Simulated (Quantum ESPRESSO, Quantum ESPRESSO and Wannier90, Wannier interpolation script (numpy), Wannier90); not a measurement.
## Si2Mo: intrinsic spin Hall effect

How well does Si2Mo turn a charge current into a spin current?

Program: Quantum ESPRESSO and Wannier90. Level of theory: PBE, plane waves, spinors with spin–orbit coupling; Wannier interpolation. Results are calculated unless marked as measured.

The database entry behind the starting cell is an old determination (1927), so it need not match the best structure at ambient conditions.

### 1. Set-up

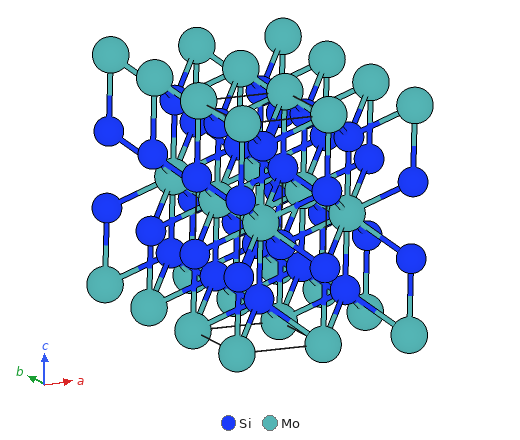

Start, viewed slightly off an axis; silicon blue, molybdenum teal. 2×3×1 cells are drawn. This picture shows the conventional cell, with its axes. Some periodic images of atoms are drawn too.

The cell is taken from the Crystallography Open Database. 

### 2. SCF on spinors

A spin Hall current needs spin–orbit coupling here, so the states are spinors from the start. The run fixes the density and the energy scale for the windows of the Wannier step.

The input, scf.in:

```
&control
  calculation = 'scf', prefix = 'w', outdir = './tmp', pseudo_dir = './pseudo'
/
&system
  ibrav = 0, nat = 3, ntyp = 2
  ecutwfc = 68
  occupations = 'smearing', smearing = 'fd', degauss = 0.003675
  nbnd = 45
  noncolin = .true., lspinorb = .true.
/
&electrons
  conv_thr = 1e-09, mixing_beta = 0.4, mixing_mode = 'plain', electron_maxstep = 100
/
CELL_PARAMETERS angstrom
 -1.60000000 1.60000000 3.93050000
 1.60000000 -1.60000000 3.93050000
 1.60000000 1.60000000 -3.93050000
ATOMIC_SPECIES
 Si 1.0 Si.upf
 Mo 1.0 Mo.upf
ATOMIC_POSITIONS crystal
 Si 0.33300000 0.33300000 0.00000000
 Si 0.66700000 0.66700000 0.00000000
 Mo 0.00000000 0.00000000 0.00000000
K_POINTS automatic
 9 9 9 0 0 0
```

On the command line:

```console
$ OMP_NUM_THREADS=1 mpirun -n 4 pw.x -nk 4 -in scf.in > scf.out
```

Log:

```text
[excerpt: banner, timings and solver notes left out]
Program PWSCF v.7.5 starts
     bravais-lattice index     =            0
     lattice parameter (alat)  =       8.5705  a.u.
     unit-cell volume          =     271.6091 (a.u.)^3
     number of atoms/cell      =            3
     number of atomic types    =            2
     number of electrons       =        22.00
     number of Kohn-Sham states=           45
     kinetic-energy cutoff     =      68.0000  Ry
     charge density cutoff     =     272.0000  Ry
     scf convergence threshold =      1.0E-09
     mixing beta               =       0.4000
     number of iterations used =            8  plain     mixing
     Exchange-correlation= PBE
                           (   1   4   3   4   0   0   0)
     Non magnetic calculation with spin-orbit
     celldm(1)=   8.570451  celldm(2)=   0.000000  celldm(3)=   0.000000
     celldm(4)=   0.000000  celldm(5)=   0.000000  celldm(6)=   0.000000
     crystal axes: (cart. coord. in units of alat)
               a(1) = (  -0.352789   0.352789   0.866649 )
               a(2) = (   0.352789  -0.352789   0.866649 )
               a(3) = (   0.352789   0.352789  -0.866649 )
     reciprocal axes: (cart. coord. in units 2 pi/alat)
               b(1) = ( -0.000000  1.417277  0.576935 )
               b(2) = (  1.417277 -0.000000  0.576935 )
               b(3) = (  1.417277  1.417277  0.000000 )
     PseudoPot. # 1 for Si read from file:
     ./pseudo/Si.upf
     Pseudo is Norm-conserving + core correction, Zval =  4.0
     Generated using ONCVPSP code by D. R. Hamann
     PseudoPot. # 2 for Mo read from file:
     ./pseudo/Mo.upf
     Pseudo is Norm-conserving + core correction, Zval = 14.0
     Generated using ONCVPSP code by D. R. Hamann
     atomic species   valence    mass     pseudopotential
     Si                4.00     1.00000     Si( 1.00)
     Mo               14.00     1.00000     Mo( 1.00)
     16 Sym. Ops., with inversion, found
   Cartesian axes
     site n.     atom                  positions (alat units)
         1        Si     tau(   1) = (  -0.0000000  -0.0000000   0.5771879  )
         2        Si     tau(   2) = (   0.0000000   0.0000000   1.1561091  )
         3        Mo     tau(   3) = (   0.0000000   0.0000000   0.0000000  )
     number of k points=    75  Fermi-Dirac smearing, width (Ry)=  0.0037
                       cart. coord. in units 2pi/alat
        k(    1) = (   0.0000000   0.0000000   0.0000000), wk =   0.0013717
[... cut ...]
    28.7035  28.7035  28.7503  28.7503  30.1223
          k = 0.1575 1.1023-0.0000 (  2572 PWs)   bands (ev):
   -44.6063 -44.6063 -20.4599 -20.4599 -18.0201 -18.0201 -17.9556 -17.9556
     5.1112   5.1112   6.9970   6.9970  11.0303  11.0303  12.8872  12.8872
    14.4540  14.4540  14.5813  14.5813  15.5172  15.5172  16.1682  16.1682
    17.5928  17.5928  21.0952  21.0952  21.1158  21.1158  22.2544  22.2544
    23.0291  23.0291  24.3673  24.3673  25.0019  25.0019  26.3822  26.3822
    28.3541  28.3541  28.5167  28.5167  29.5836
          k =-0.0000-0.0000 0.5128 (  2552 PWs)   bands (ev):
   -44.6158 -44.6158 -20.4315 -20.4315 -17.9976 -17.9976 -17.9037 -17.9037
     4.3250   4.3250   6.2585   6.2585  12.6104  12.6104  13.8304  13.8304
    15.0813  15.0813  15.1603  15.1603  15.9536  15.9536  16.0451  16.0451
    16.6536  16.6536  20.1229  20.1229  21.7762  21.7762  21.8594  21.8594
    24.6300  24.6300  24.7718  24.7718  24.8427  24.8427  25.8916  25.8916
    26.2082  26.2082  26.2743  26.2743  27.7796
          k = 0.0000 1.2598 0.0000 (  2562 PWs)   bands (ev):
   -44.6137 -44.6137 -20.4380 -20.4380 -18.0015 -18.0015 -17.9172 -17.9172
     4.5832   4.5832   6.3008   6.3008  12.2572  12.2572  13.5030  13.5030
    15.1281  15.1281  15.2219  15.2219  15.5741  15.5741  15.7269  15.7269
    17.0689  17.0689  21.0712  21.0712  21.5703  21.5703  22.0370  22.0370
    23.5438  23.5438  24.4625  24.4625  24.7049  24.7049  25.7272  25.7272
    26.6680  26.6680  26.9789  26.9789  28.9279
     the Fermi energy is    16.0377 ev
!    total energy              =    -157.57950060 Ry
     estimated scf accuracy    <          7.2E-10 Ry
     smearing contrib. (-TS)   =      -0.00020944 Ry
     internal energy E=F+TS    =    -157.57929116 Ry
     The total energy is F=E-TS. E is the sum of the following terms:
     one-electron contribution =     -34.90844388 Ry
     hartree contribution      =      30.00708775 Ry
     xc contribution           =     -27.17737411 Ry
     ewald contribution        =    -125.50056092 Ry
     convergence has been achieved in   9 iterations
     XML data file, charge density, pseudopotentials, collected wavefunctions
     Called by init_run:
     Called by electrons:
     Called by c_bands:
     Called by *egterg:
     Called by h_psi:
                                        0.00s GPU  (     727 calls)
     General routines
     Parallel routines
=------------------------------------------------------------------------------=
   JOB DONE.
=------------------------------------------------------------------------------=
=------------------------------------------------------------------------------=
   JOB DONE.
=------------------------------------------------------------------------------=
```

It took 1.9 min on 4 MPI ranks of Intel Xeon Platinum 8259CL at 2.50GHz (Skylake/Cascade Lake), shared host; 7.4 min of CPU time.

Numbers from this step:

```
Fermi energy : 16.04 eV
```

The run, held to time reversal, converged; its Fermi energy lies at 16.04 eV on this program's zero.

### 3. States along a path

A path that lies mostly off the mesh serves as the test of the interpolation.

The input, bands.in:

```
&control
  calculation = 'bands', prefix = 'w', outdir = './tmp', pseudo_dir = './pseudo', verbosity = 'low'
/
&system
  ibrav = 0, nat = 3, ntyp = 2
  ecutwfc = 68
  occupations = 'smearing', smearing = 'fd', degauss = 0.003675
  nbnd = 45
  noncolin = .true., lspinorb = .true.
/
&electrons
  conv_thr = 1e-09, mixing_beta = 0.4, mixing_mode = 'plain', electron_maxstep = 100, diago_full_acc = .true.
/
CELL_PARAMETERS angstrom
 -1.60000000 1.60000000 3.93050000
 1.60000000 -1.60000000 3.93050000
 1.60000000 1.60000000 -3.93050000
ATOMIC_SPECIES
 Si 1.0 Si.upf
 Mo 1.0 Mo.upf
ATOMIC_POSITIONS crystal
 Si 0.33300000 0.33300000 0.00000000
 Si 0.66700000 0.66700000 0.00000000
 Mo 0.00000000 0.00000000 0.00000000
K_POINTS crystal_b
6
 0.00000000 0.00000000 0.00000000 10
 -0.00000000 0.00000000 0.50000000 10
 0.25000000 0.25000000 0.25000000 10
 -0.00000000 0.50000000 0.00000000 10
 0.00000000 0.00000000 0.00000000 10
 0.50000000 0.50000000 -0.50000000 10
```

On the command line:

```console
$ OMP_NUM_THREADS=1 mpirun -n 4 pw.x -nk 4 -in bands.in > bands.out
```

Log:

```text
[excerpt: banner, timings and solver notes left out]
[banner, memory and clock lines left out]
     bravais-lattice index     =            0
     lattice parameter (alat)  =       8.5705  a.u.
     unit-cell volume          =     271.6091 (a.u.)^3
     number of atoms/cell      =            3
     number of atomic types    =            2
     number of electrons       =        22.00
     number of Kohn-Sham states=           45
     kinetic-energy cutoff     =      68.0000  Ry
     charge density cutoff     =     272.0000  Ry
     Exchange-correlation= PBE
[...]
k = 0.0000 0.0000 0.5769 (  2548 PWs)   bands (ev):
   -44.6156 -44.6156 -20.4315 -20.4315 -17.9980 -17.9980 -17.9035 -17.9035
     4.4518   4.4518   6.0991   6.0991  12.5980  12.5980  13.8086  13.8086
    15.4777  15.4777  15.5214  15.5214  15.5524  15.5524  15.6177  15.6177
    16.6572  16.6572  20.7303  20.7303  21.2415  21.2415  22.0035  22.0035
    24.5247  24.5247  25.1850  25.1850  25.2486  25.2486  25.7170  25.7170
    25.7502  25.7502  25.8238  25.8238  27.7389
     XML data file, pseudopotentials, collected wavefunctions
                                        0.00s GPU  (     795 calls)
                                        0.00s GPU  (     795 calls)
```

Run time: 80 s. Hardware: 4 MPI ranks; 5.3 min of CPU time.

### 4. States on the Wannier mesh

This interface needs every point of a uniform mesh, without symmetry, and many empty states for the outer window.

The input, nscf.in:

```
&control
  calculation = 'nscf', prefix = 'w', outdir = './tmp', pseudo_dir = './pseudo', verbosity = 'low'
/
&system
  ibrav = 0, nat = 3, ntyp = 2
  ecutwfc = 68
  occupations = 'smearing', smearing = 'fd', degauss = 0.003675
  nbnd = 78
  noncolin = .true., lspinorb = .true.
  nosym = .true., noinv = .true.
/
&electrons
  conv_thr = 1e-09, mixing_beta = 0.4, mixing_mode = 'plain', electron_maxstep = 100, diago_full_acc = .true.
/
CELL_PARAMETERS angstrom
 -1.60000000 1.60000000 3.93050000
 1.60000000 -1.60000000 3.93050000
 1.60000000 1.60000000 -3.93050000
ATOMIC_SPECIES
 Si 1.0 Si.upf
 Mo 1.0 Mo.upf
ATOMIC_POSITIONS crystal
 Si 0.33300000 0.33300000 0.00000000
 Si 0.66700000 0.66700000 0.00000000
 Mo 0.00000000 0.00000000 0.00000000
K_POINTS crystal
216
 0.0000000000 0.0000000000 0.0000000000 0.00462963
 0.0000000000 0.0000000000 0.1666666667 0.00462963
 0.0000000000 0.0000000000 0.3333333333 0.00462963
 ... (the rest of the uniform mesh)
```

On the command line:

```console
$ OMP_NUM_THREADS=1 mpirun -n 4 pw.x -nk 4 -in nscf.in > nscf.out
```

Log:

```text
[excerpt: banner, timings and solver notes left out]
[banner, memory and clock lines left out]
     bravais-lattice index     =            0
     lattice parameter (alat)  =       8.5705  a.u.
     unit-cell volume          =     271.6091 (a.u.)^3
     number of atoms/cell      =            3
     number of atomic types    =            2
     number of electrons       =        22.00
     number of Kohn-Sham states=           78
     kinetic-energy cutoff     =      68.0000  Ry
     charge density cutoff     =     272.0000  Ry
[...]
Dense  grid:    20575 G-vectors     FFT dimensions: (  45,  45,  45)
     The potential is recalculated from file :
     ./tmp/w.save/charge-density
     Starting wfcs are   36 randomized atomic wfcs +   42 random wfcs
     Band Structure Calculation
     End of band structure calculation
     Number of k-points >= 100: set verbosity='high' to print the bands.
     the Fermi energy is    16.0861 ev
     (compare with:    16.0377 eV, computed in scf)
     XML data file, pseudopotentials, collected wavefunctions
                                        0.00s GPU  (    2558 calls)
                                        0.00s GPU  (    2558 calls)
```

The job ended after 10 min (4 MPI ranks).

### 5. Overlaps, projections and spin matrices

Overlaps between neighbouring points give spreads and the position operator; the spin matrices serve the spin current.

The input, pw2wan.in:

```
&inputpp
  outdir = './tmp', prefix = 'w', seedname = 'w'
  write_mmn = .true., write_amn = .true., write_spn = .true., spn_formatted = .true.
/
```

On the command line:

```console
$ OMP_NUM_THREADS=1 mpirun -n 4 pw2wannier90.x -in pw2wan.in > pw2wannier90.out
```

Log:

```text
[excerpt: banner, timings and solver notes left out]
[banner, memory and clock lines left out]
     Reading nscf_save data
     ./tmp/w.save/
     IMPORTANT: XC functional enforced from input :
     Exchange-correlation= PBE
                           (   1   4   3   4   0   0   0)
     Any further DFT definition will be discarded
     Please, verify this is what you really want
     Reading collected, re-writing distributed wavefunctions
      Spin CASE ( non-collinear )
  Wannier mode is: standalone
  -----------------
  *** Reading nnkp
  -----------------
[...]
-0.000000   -0.000000    0.577188  1  1  1    1.000000
[... cut ...]
  *** Compute  A projections
  Number of local k points =      216
  AMN calculated
  ---------------
  *** Compute  M
  ---------------
  Number of local k points =      216
  MMN calculated
  ------------------
  *** Compute  Spin
  ------------------
  Number of local k points =      216
  SPIN calculated
  *** Orbital terms are not computed
  *** SHC terms are not computed
  ----------------
  *** Write bands
  ----------------
  *** Plot info is not printed
  *** Parity info is not printed
  ------------
  *** Stop pp
  ------------
     Internal routines:
     Internal routines:
```

Elapsed: 2.1 min, on 4 MPI ranks.

### 6. Wannier90

The subspace is chosen for smoothness across the zone with the frozen states kept; with no localisation steps the functions are the projections of the trial orbitals on that subspace.

The input, w.win:

```
num_wann = 34
num_bands = 70
exclude_bands = 1-8
dis_win_max = 46.07
dis_froz_max = 19.04
dis_num_iter = 100
dis_conv_tol = 1e-7
dis_mix_ratio = 0.8
num_iter = 0
conv_tol = 1e-6
conv_window = 4
num_print_cycles = 50
guiding_centres = true
spinors = true
spn_formatted = true
write_u_matrices = true
begin projections
f=0.333000,0.333000,0.000000:s;p
f=0.667000,0.667000,0.000000:s;p
f=0.000000,0.000000,0.000000:s;p;d
end projections
begin unit_cell_cart
ang
 -1.60000000 1.60000000 3.93050000
 1.60000000 -1.60000000 3.93050000
 1.60000000 1.60000000 -3.93050000
end unit_cell_cart
begin atoms_frac
Si 0.33300000 0.33300000 0.00000000
Si 0.66700000 0.66700000 0.00000000
Mo 0.00000000 0.00000000 0.00000000
end atoms_frac
mp_grid = 6 6 6
begin kpoints
 0.0000000000 0.0000000000 0.0000000000
 0.0000000000 0.0000000000 0.1666666667
 0.0000000000 0.0000000000 0.3333333333
 ... (the rest of the uniform mesh)
end kpoints
```

On the command line:

```console
$ OMP_NUM_THREADS=1 mpirun -n 4 wannier90.x w > wannier90.out
```

Log:

```text
[excerpt: banners, tables of k-points and intermediate centres left out]
                                    SYSTEM
                                    ------
                              Lattice Vectors (Ang)
                    a_1    -1.600000   1.600000   3.930500
                    a_2     1.600000  -1.600000   3.930500
                    a_3     1.600000   1.600000  -3.930500
                   Unit Cell Volume:      40.24832  (Ang^3)
                        Reciprocal-Space Vectors (Ang^-1)
                    b_1     0.000000   1.963495   0.799286
                    b_2     1.963495   0.000000   0.799286
                    b_3     1.963495   1.963495  -0.000000
 *----------------------------------------------------------------------------*
 |   Site       Fractional Coordinate          Cartesian Coordinate (Ang)     |
 +----------------------------------------------------------------------------+
 | si   1   0.33300   0.33300  -0.00000   |    0.00000  -0.00000   2.61771    |
 | si   2   0.66700   0.66700  -0.00000   |   -0.00000   0.00000   5.24329    |
 | mo   1   0.00000   0.00000   0.00000   |    0.00000   0.00000   0.00000    |
 *----------------------------------------------------------------------------*
                                ------------
[... cut ...]
  WF centre and spread   16  ( -0.000000, -0.000000,  5.471108 )     1.41498152
  WF centre and spread   17  (  0.000000,  0.000000,  0.000000 )     3.39336752
  WF centre and spread   18  ( -0.000000, -0.000000,  0.000000 )     3.39336752
  WF centre and spread   19  (  0.000000,  0.000000, -0.000000 )     3.52986034
  WF centre and spread   20  ( -0.000000,  0.000000, -0.000000 )     3.52986034
  WF centre and spread   21  ( -0.000000,  0.000000,  0.000000 )     3.44299709
  WF centre and spread   22  (  0.000000,  0.000000, -0.000000 )     3.44299709
  WF centre and spread   23  ( -0.000000, -0.000000,  0.000000 )     3.44299709
  WF centre and spread   24  ( -0.000000, -0.000000, -0.000000 )     3.44299709
  WF centre and spread   25  (  0.000000,  0.000000, -0.000000 )     1.43338867
  WF centre and spread   26  ( -0.000000,  0.000000, -0.000000 )     1.43338867
  WF centre and spread   27  ( -0.000000,  0.000000,  0.000000 )     1.47252983
  WF centre and spread   28  (  0.000000,  0.000000,  0.000000 )     1.47252983
  WF centre and spread   29  (  0.000000, -0.000000, -0.000000 )     1.47252983
  WF centre and spread   30  ( -0.000000, -0.000000,  0.000000 )     1.47252983
  WF centre and spread   31  (  0.000000,  0.000000, -0.000000 )     1.23758115
  WF centre and spread   32  (  0.000000,  0.000000, -0.000000 )     1.23758115
  WF centre and spread   33  (  0.000000, -0.000000,  0.000000 )     1.47309577
  WF centre and spread   34  (  0.000000, -0.000000,  0.000000 )     1.47309577
  Sum of centres and spreads ( -0.000000,  0.000000, 62.888000 )    63.82266803
         Spreads (Ang^2)       Omega I      =    33.692847159
        ================       Omega D      =     0.006404325
                               Omega OD     =    30.123416432
    Final Spread (Ang^2)       Omega Total  =    63.822667916
 Writing checkpoint file w.chk... done
 *---------------------------------------------------------------------------*
 |                               PLOTTING                                    |
 *---------------------------------------------------------------------------*
 *===========================================================================*
 *===========================================================================*
 All done: wannier90 exiting
```

Wannier90's subspace iteration was stopped at its cap, which is common practice; the check of the interpolation is the first test of the model.

Read from the output:

| Quantity | Value |
| --- | --- |
| gauge-invariant spread | 33.69 Å² |
| diagonal spread | 0.006404 Å² |
| off-diagonal spread | 30.12 Å² |
| total spread | 63.82 Å² |

(Continued in part 2 of 2.)

[Logs and program files are shortened in this print: banners, set-up blocks, solver, clock and traceback lines can be left out without a mark of their own.]

[Logs are printed without paths, hosts, clocks, repeated set-up lines and the standing remarks that a program may print on its own settings, such as how far it seeks lower states.]

[Hosts, paths, dates, database ids (printed as entryN), source tags and the programs' standing remarks are cut or masked in the printed files.]

[Where a cell is said to come from a database of computed structures, the database is the Materials Project.]

[Lattice constants of own cells that a recipe calls measured were typed without a cited source.]
